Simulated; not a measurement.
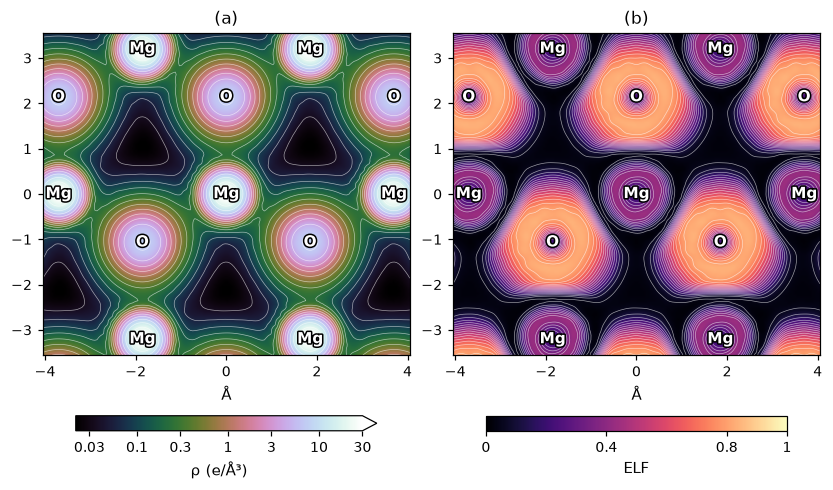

Figure. MgO. (a) valence pseudo-density; (b) ELF on the (001) plane of the conventional cell.

Space group P6₃/mmc; a structure from a database of computed crystals, not necessarily the ambient phase; computed pressure about −11 GPa in this cell.

All numbers below come from DFT PBE, scalar-relativistic, plane waves, PAW.

Core electrons are frozen (PAW), and the valence fields are smoothed inside the atomic spheres.

> Read the bonding off the picture.

Atoms in the plane: Mg and O.
Mg–O (2.14 Å): ρ at the midpoint is about 0.32 e/Å³; the ELF peaks at about 0.85 in the valence shell of O, 0.6 Å from its nucleus, and is about 0.35 at the midpoint (a largely ionic contact).
Between the atoms the lowest density in this plane is 0.02 e/Å³.

Timing: the PBE single point behind this (4 atoms in its input) took 4 s of wall time on one thread of Arm Neoverse V2, with a peak memory of 0.33 GiB. The host was shared, and the program was a development build.
